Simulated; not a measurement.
## Dielectric function and optical constants of As2Pt (Sperrylite)

Aim: the dielectric function of As2Pt (Sperrylite), and the optical constants that follow from it.

Method: DFT, PBE, plane-wave PAW, default files, scalar-relativistic, independent-particle optical response without local fields.

### Step 1. Set-up

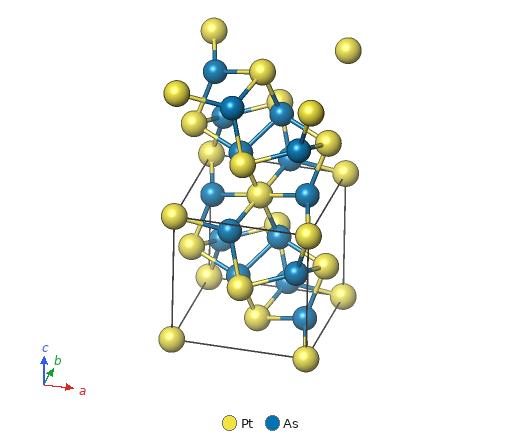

Start, viewed slightly off an axis; platinum yellow, arsenic blue. 1×1×2 cells are drawn. Bonds to atoms that aren't drawn are left out. Some periodic images of atoms are drawn too.

### Step 2. Ground state and bands

The self-consistent density comes first; it also tells whether there is a gap, which decides the occupations and the need for a Drude term.

This step: DFT, PBE, plane-wave PAW, default files, scalar-relativistic, ground state.

input.yaml

```yaml
crystal:
  lattice:
    - [5.9665, 0.0, 0.0]
    - [0.0, 5.9665, 0.0]
    - [0.0, 0.0, 5.9665]
  atoms:
    - { symbol: Pt, position: [0.0, 0.5, 0.5] }
    - { symbol: Pt, position: [0.5, 0.5, 0.0] }
    - { symbol: Pt, position: [0.5, 0.0, 0.5] }
    - { symbol: Pt, position: [0.0, 0.0, 0.0] }
    - { symbol: As, position: [0.383, 0.117, 0.883] }
    - { symbol: As, position: [0.117, 0.883, 0.383] }
    - { symbol: As, position: [0.883, 0.383, 0.117] }
    - { symbol: As, position: [0.617, 0.617, 0.617] }
    - { symbol: As, position: [0.617, 0.883, 0.117] }
    - { symbol: As, position: [0.883, 0.117, 0.617] }
    - { symbol: As, position: [0.117, 0.617, 0.883] }
    - { symbol: As, position: [0.383, 0.383, 0.383] }
kpoints:
  mp_grid: { grid: [4, 4, 4] }
  band_path:
    path:
      - [[0.0, 0.0, 0.0], [0.0, 0.5, 0.0], [0.5, 0.5, 0.0], [0.0, 0.0, 0.0], [0.5, 0.5, 0.5], [0.0, 0.5, 0.0]]
      - [[0.5, 0.5, 0.0], [0.5, 0.5, 0.5]]
    npoints: 6
scf:
  occupations: { method: fermi_dirac, width: 0.05 }
  n_extra_bands: 16
hamiltonian:
  xc: pbe
  pseudopotentials: { kind: paw }
output:
  forces: true
  stress: true
  populations: true
  write_bands: true
  write_density: true
  write_potential: true
  elf: true
  volumetric_format: npy
```

Run with:

```console
> dft run input.yaml --threads 8 --pin off --max-ram 16384MiB --backend cpu --events-out ev --progress --plain --runs-dir out
```

Numbers of over 12 decimals in the logs are rounded to 6 here.

Log:

```text
scf.n_extra_bands = 16 over 96 filled bands (N_el = 192.0): the run solves 112 bands
Engine: dft, aarch64-unknown-linux-gnu
Pseudopotentials: kind: paw
Pseudopotential: Pt, paw, valence charge 18, recommended cutoff 420 eV (normal), Pt.paw
Pseudopotential: As, paw, valence charge 15, recommended cutoff 420 eV (normal), As.paw
Functional definition: PBE
  parameter kappa = 0.804
  parameter beta = 0.066725
  exchange = pbe_x(kappa = kappa, mu = beta*pi^2/3)
  correlation = pbe_c(beta = beta)
Crystal: 12 atoms, lattice volume = 212.402 Å³
Basis set: ecut = 420 eV, 4139 PW (Γ), exchange–correlation on 80×80×80 points (8 copies of the dense FFT grid, shifted against one another)
Bands: 112, of which v1, the nominal top of the filled ones, is band 96 counted from 1 (95 counted from 0)
Symmetry: 24 space group operations
Space group: Pa-3 (ITA 205), of the structure as read, at distance tolerance 6.0e-5 Å
k-points: 11 of 64
Non-local potential: Pt, projectors of the file, l = 0: 3, l = 1: 2, l = 2: 2, l = 3: 1
Non-local potential: As, projectors of the file, l = 0: 2, l = 1: 2, l = 2: 3, l = 3: 1
PAW form: soft (Blöchl's): semilocal exchange-correlation on the pseudo side does not see the compensation charge
PAW one-centre angular grid: Pt, 590 points (default); XC on 64 Gauss nodes
PAW one-centre angular grid: As, 590 points (default); XC on 64 Gauss nodes
Initial density: superposition of atomic densities (neutral atoms: chi_scale 0, normalization atom), corrected by the library's trained network
Initial wavefunctions: pseudopotential atomic-orbital guess
Functional: x = pbe(κ = 0.804, μ = 0.219515), c = pbe(β = 0.066725)
SCF iter   1: F=—  HF=-88947.177417 eV  |F-HF|=—  |Δ(HF+E_count)|=         —  Δρ=4.14e-3  dr2=5.30e-2  ethr=1.77e-3  ⟨swp⟩=5.8  Hψ=4084  notcnv=0  defer=5
preconditioner: auto → Resta (q_TF=auto, 2.683 Å⁻¹)  ε∞=7.3  [insulator: Δε(μ)=0.569 eV  Ē_g=9.048 eV  σ=0.050 eV  W_gap=0.99  n_scr=80 (ndim 8)  ℏωp=22.8 eV  f_vac=0.000  D(μ)=0.02/eV (n_scr^D=0)  ε∞_Penn≈7.3]
SCF iter   2: F=—  HF=-88947.174987 eV  |F-HF|=—  |Δ(HF+E_count)|=   2.43e-3  Δρ=2.05e-3  dr2=1.22e-2  ethr=2.76e-5  ⟨swp⟩=2.0  Hψ=1623  notcnv=0  defer=31
SCF iter   3: F=—  HF=-88947.173104 eV  |F-HF|=—  |Δ(HF+E_count)|=   1.88e-3  Δρ=3.83e-4  dr2=2.86e-4  ethr=6.37e-6  ⟨swp⟩=2.0  Hψ=1531  notcnv=0  defer=31
SCF iter   4: F=—  HF=-88947.173089 eV  |F-HF|=—  |Δ(HF+E_count)|=   1.45e-5  Δρ=9.11e-5  dr2=1.64e-5  ethr=1.49e-7  ⟨swp⟩=2.0  Hψ=2040  notcnv=0  defer=31
SCF iter   5: F=—  HF=-88947.173009 eV  |F-HF|=—  |Δ(HF+E_count)|=   8.08e-5  Δρ=4.24e-5  dr2=3.89e-6  ethr=8.54e-9  ⟨swp⟩=2.0  Hψ=2040  notcnv=0  defer=31
SCF iter   6: F=—  HF=-88947.173009 eV  |F-HF|=—  |Δ(HF+E_count)|=   7.06e-7  Δρ=1.17e-5  dr2=2.44e-7  ethr=2.03e-9  ⟨swp⟩=2.0  Hψ=1600  notcnv=0  defer=31
SCF iter   7: F=-88947.173009 eV  HF=-88947.173009 eV  |F-HF|=1.69e-9  |Δ(HF+E_count)|=   8.46e-8  Δρ=3.01e-6  dr2=1.79e-8  ethr=5.21e-11  ⟨swp⟩=11.3  Hψ=7683  notcnv=0
SCF 1 converged in 7 iterations: F = -88947.173009 eV  dr2 = 1.79e-8
  greatest PAW one-centre occupation: 1.000 electrons in one spin orbital (limit 2), on the Pt atom at site 3 (counted from 0), in its partial waves of l = 0
NSCF: frozen V_eff on 38 k-points
SCF converged after 7 iterations
Free energy (F): -88947.173009 eV
Harris-Foulkes:  -88947.173009 eV  (|F-HF|=1.69e-9)
Internal energy: -88947.172369 eV  (E = F + TS)
E sigma→0 (E₀):  -88947.172689 eV
Entropy (-TS):   -0.000641 eV (-0.053 meV/atom)
Fermi energy:    15.397072 eV
--- Per-component energies (eV) ---
  E_band       = -2417.645445
  E_kinetic    = 3386.460854
  E_local      = -19335.199704  (includes V_loc(G=0)·N_el)
  E_nonlocal   = -4568.752559
  E_hartree    = 9632.517745
  E_xc         = -1690.136944
  E_vxc        = -1858.538742  (∫ρ·V_xc dr)
  E_paw        = -52502.060211  (= ΣΔE_a)
  E_vpaw       = 693.360542  (= ΣTr[D̂ρ^β])
  E_aug_tail   = 0.000783  (compensation charges beyond the density's cutoff)
  E_ewald      = -23870.002332
  E_smearing   = -0.000641  (= −TS)
  E_closure    = -0.000000  (closes the sum)
  Σ components = -88947.173009   (vs F -88947.173009, Δ=0.00e0)
--- Forces (eV/Å), atoms counted from 1 ---
  atom   1  Pt     0.00000000     0.00000000     0.00000000
  atom   2  Pt     0.00000000     0.00000000    -0.00000000
  atom   3  Pt     0.00000000    -0.00000000     0.00000000
  atom   4  Pt     0.00000000    -0.00000000     0.00000000
  atom   5  As     0.02695659    -0.02695659     0.02695659
  atom   6  As    -0.02695659     0.02695659     0.02695659
  atom   7  As     0.02695659     0.02695659    -0.02695659
  atom   8  As    -0.02695659    -0.02695659    -0.02695659
  atom   9  As    -0.02695659     0.02695659    -0.02695659
  atom  10  As     0.02695659    -0.02695659    -0.02695659
  atom  11  As    -0.02695659    -0.02695659     0.02695659
  atom  12  As     0.02695659     0.02695659     0.02695659
  max |Σ_I F_I| component: 2.43e-17 eV/Å
--- Stress (GPa, compression-positive) ---
        6.974376      -0.000000       0.000000
       -0.000000       6.974376       0.000000
        0.000000       0.000000       6.974376
  P = ⅓ Tr σ = 6.9744 GPa (69.744 kbar)
--- Band table (eV; the first three rows and the last of 11) ---
  k-point 0: bands = [... 92 lower, 12.8513, 14.3461, 14.3461, 14.3461, 16.0124, 16.0124, 16.0124, 16.9178, ... 12 higher]
  k-point 1: bands = [... 92 lower, 13.6494, 14.1239, 14.3542, 15.1191, 16.1666, 16.1689, 16.2122, 17.3210, ... 12 higher]
  k-point 2: bands = [... 92 lower, 14.0761, 14.0761, 14.4736, 14.4736, 16.8305, 16.8305, 17.0030, 17.0030, ... 12 higher]
  k-point 10: bands = [... 92 lower, 14.5843, 14.5843, 14.5843, 14.5843, 15.6383, 15.6383, 15.6383, 15.6383, ... 12 higher]
--- Löwdin populations: 12 sites ---
  site symbol       q [e]
     0     Pt     17.5253
     1     Pt     17.5253
     2     Pt     17.5253
     3     Pt     17.5253
     4     As     15.1213
     5     As     15.1213
     6     As     15.1213
     7     As     15.1213
     8     As     15.1213
     9     As     15.1213
    10     As     15.1213
    11     As     15.1213
  spilling = 0.004835 (of n_electrons = 192.000000)
```

Elapsed: 7.8 s, on 8 threads of Arm Neoverse V1, shared host; peak memory 1.5 GiB; 59 s of CPU time.

Numbers from this step:

- free energy: -88947.1730 eV
- Fermi energy: 15.40 eV
- gap by band count: 0.5192 eV
- electrons: 192
- symmetry operations: 24
- pressure: 6.974 GPa
- volume: 212.4 Å³
- gap on the path: 0.3146 eV
- least direct gap on the path: 1.048 eV

There is a gap, 0.31 eV on the path, so no carriers' term is needed. The cell is left with a pressure of 7.0 GPa and forces up to 0.05 eV/Å, as it stands unrelaxed at this level.

Electronic bands along the path, in eV, zero at the Fermi level; v1 is the highest filled band, c1 the lowest empty one:

```tsv
point	v4	v3	v2	v1	c1	c2	c3	c4
Γ	-2.55	-1.05	-1.05	-1.05	0.61	0.61	0.61	1.52
X	-1.32	-1.32	-0.92	-0.92	1.43	1.43	1.61	1.61
M	-0.66	-0.66	-0.66	-0.66	1.93	1.93	1.93	1.93
Γ	-2.55	-1.05	-1.05	-1.05	0.61	0.61	0.61	1.52
R	-0.81	-0.81	-0.81	-0.81	0.24	0.24	0.24	0.24
X	-1.32	-1.32	-0.92	-0.92	1.43	1.43	1.61	1.61
jump to M	-0.66	-0.66	-0.66	-0.66	1.93	1.93	1.93	1.93
R	-0.81	-0.81	-0.81	-0.81	0.24	0.24	0.24	0.24
```

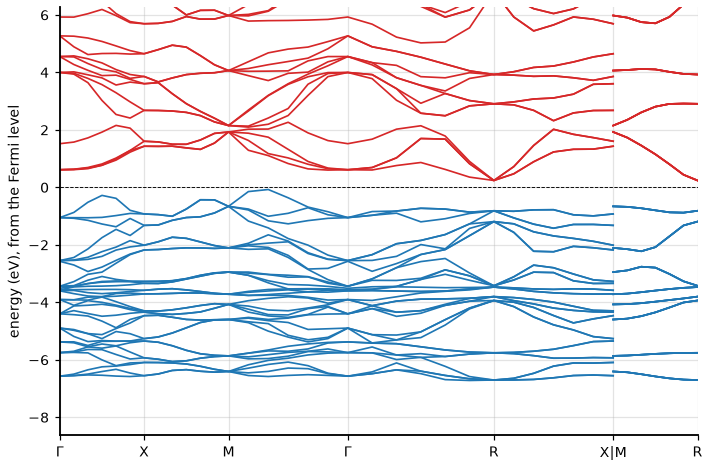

Electronic bands along the path; lines of filled and empty bands in two colours.

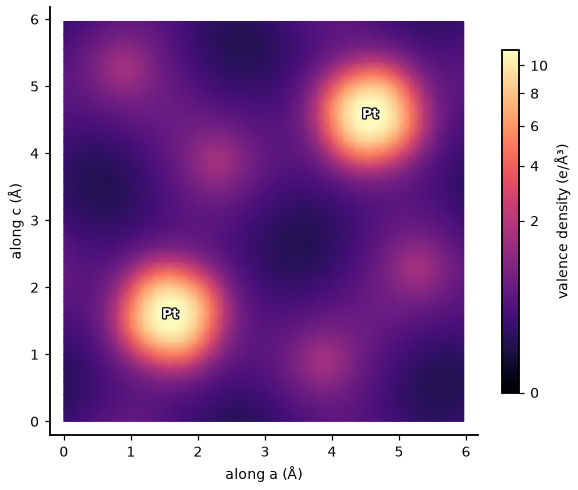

Valence density in the ac plane at fractional y = 0.000, with atoms of Pt within 0.2 Å of it. It is the smooth field of the valence electrons, not physical close to the nuclei. The map starts off the cell's origin, so that atoms lie inside it. The colour scale is stretched toward low values.

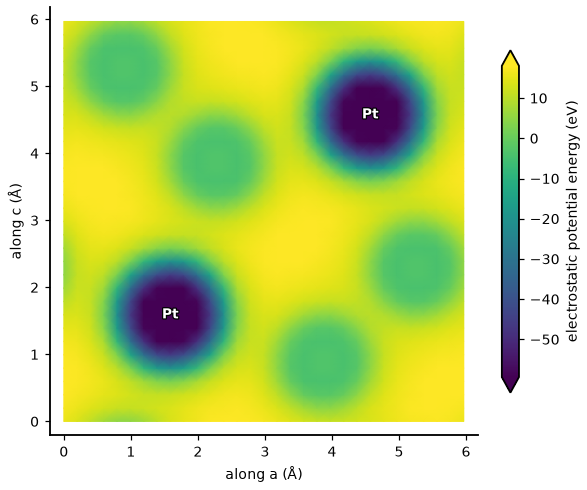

Electrostatic potential energy in the ac plane at fractional y = 0.000, with atoms of Pt within 0.2 Å of it. With pseudopotentials it is smooth inside the atoms' cores, unlike the true potential. The map starts off the cell's origin, so that atoms lie inside it.

### Step 3. Spectrum

The spectrum is a sum over vertical transitions between filled and empty bands at the fixed density, so many empty bands are needed.

This step: DFT, PBE, plane-wave PAW, default files, scalar-relativistic, independent-particle optical response without local fields.

input.yaml, the sections that differ from step 2:

```yaml
kpoints:
  mp_grid: { grid: [4, 4, 4] }
scf:
  occupations: { method: fixed }
output:
  optics:
    e_range: [0, 12]
    de: 0.05
    sigma: 0.1
    nscf_kmesh: { grid: [4, 4, 4] }
    bands: { spectra_wanted_up_to: 12 }
# crystal, hamiltonian: as in step 2
```

Log:

```text
[...]
Crystal: 12 atoms, lattice volume = 212.402 Å³
Basis set: ecut = 420 eV, 4139 PW (Γ)
Bands: 116, of which v1, the nominal top of the filled ones, is band 96 counted from 1 (95 counted from 0)
Symmetry: 24 space group operations
[...]
k-points: 11 of 64
[...]
SCF iter   1: F=—  HF=-88947.177344 eV  |F-HF|=—  |Δ(HF+E_count)|=         —  Δρ=4.16e-3  dr2=5.36e-2  ethr=1.77e-3  ⟨swp⟩=4.4  Hψ=3650  notcnv=0  defer=184
[...]
SCF iter  10: F=-88947.172863 eV  HF=-88947.172863 eV  |F-HF|=4.37e-11  |Δ(HF+E_count)|=  2.91e-11  Δρ=2.35e-8  dr2=1.22e-12  ethr=1.00e-12  ⟨swp⟩=8.4  Hψ=4582  notcnv=0
SCF 1 converged in 10 iterations: F = -88947.172863 eV  dr2 = 1.22e-12
[...]
NSCF: frozen V_eff on 11 k-points
output.optics: what the bands over the 162 summed would add to eps1, eps2 and the energy-loss function is held between a lower and an upper bound (7 Lanczos steps). eps1, eps2 and their loss function (loss_summed_bands) are given on every row as the summed bands alone make them. Along an axis, on a row where the two bounds hold the loss function to about 1 % of the greater of itself and 0.5 % of |1/eps|, its cell (loss_completed) is given, with the completed eps1 and eps2 that it is formed of (a cell that is left empty reads nan in the table and null in the record). The two bounds hold it so along every axis on all 241 rows up to 12.000 eV. [rest of the remark cut]
SCF converged after 10 iterations
Free energy (F): -88947.172863 eV
[...]
Internal energy: -88947.172863 eV  (E = F + TS)
E sigma→0 (E₀):  -88947.172863 eV
Fermi energy:    15.119120 eV
[...]
--- Band table (eV; the first three rows and the last of 11) ---
  k-point 0: bands = [... 92 lower, 12.8512, 14.3461, 14.3461, 14.3461, 16.0123, 16.0123, 16.0123, 16.9178, ... 16 higher]
  k-point 1: bands = [... 92 lower, 13.6494, 14.1239, 14.3542, 15.1191, 16.1666, 16.1689, 16.2121, 17.3210, ... 16 higher]
  k-point 2: bands = [... 92 lower, 14.0761, 14.0761, 14.4736, 14.4736, 16.8304, 16.8304, 17.0030, 17.0030, ... 16 higher]
  k-point 10: bands = [... 92 lower, 14.5843, 14.5843, 14.5843, 14.5843, 15.6382, 15.6382, 15.6382, 15.6382, ... 16 higher]
```

Wall time 85 s (8 threads); peak memory 3.1 GiB.

Numbers from this step:

- electronic dielectric constant ε∞, mean over x, y and z (by symmetry where fewer were run): 26.12
- absorption onset, first axis (α over 10⁴ cm⁻¹, or the direct gap if that lies higher): 1.047 eV
- main peak of Im epsilon, first axis: 3.097 eV
- photocurrent from vertical transitions in a film 500 nm thick on a perfect mirror (two passes), AM1.5G, no front reflection, all carriers collected: 45.75 mA/cm²
- least direct gap on the mesh: 1.047 eV
- bands summed: 162
- spectra valid up to: 20.14 eV
- program's estimate of the k-sum error in Im epsilon: 0.15 %
- electrons in the f-sum: 81.02

The Im ε, any direction by photon energy; read off at these points:

```tsv
photon energy (eV)	Im ε, any direction
0	0
1	1.92
2	25.6
3	29.6
4	13.5
5	12.4
6	9.38
7	7.31
8	5.43
9	4.13
10	3.01
11	2.41
12	2.51
```

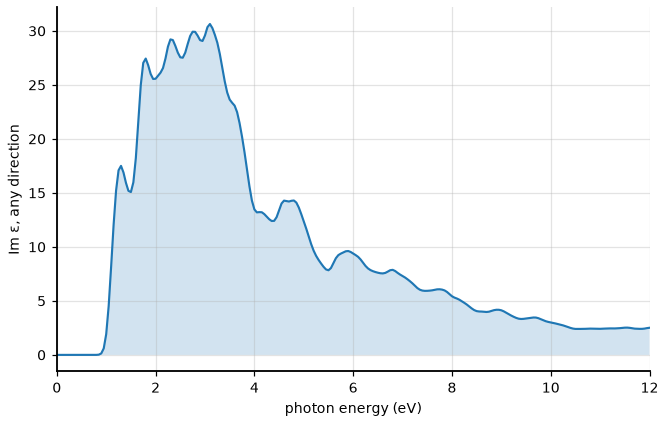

Im ε, any direction against photon energy.

Re ε, any direction against photon energy:

```tsv
photon energy (eV)	Re ε, any direction
0	26.1
1	37.8
2	23.3
3	7.89
4	-4.73
5	-4.86
6	-2.54
7	-3.09
8	-3.24
9	-2.48
10	-2.10
11	-1.24
12	-1.11
```

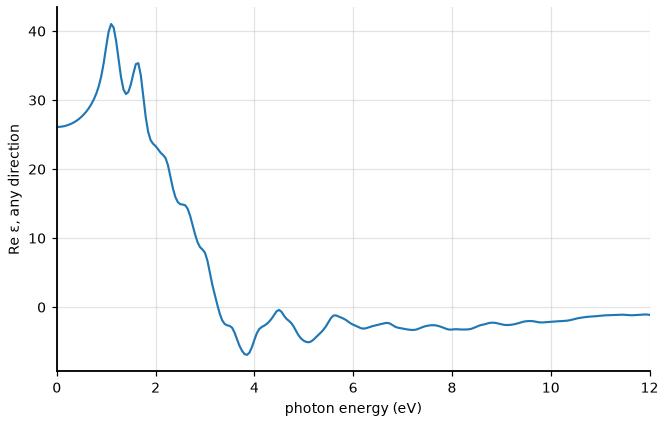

Re ε, any direction, plotted against photon energy.

(Part 1 of 2 ends here.)

[Logs are printed without paths, hosts, clocks, repeated set-up lines and the standing remarks that a program may print on its own settings, such as how far it seeks lower states.]

[Hosts, paths, dates, database ids (printed as entryN), source tags and the programs' standing remarks are cut or masked in the printed files.]
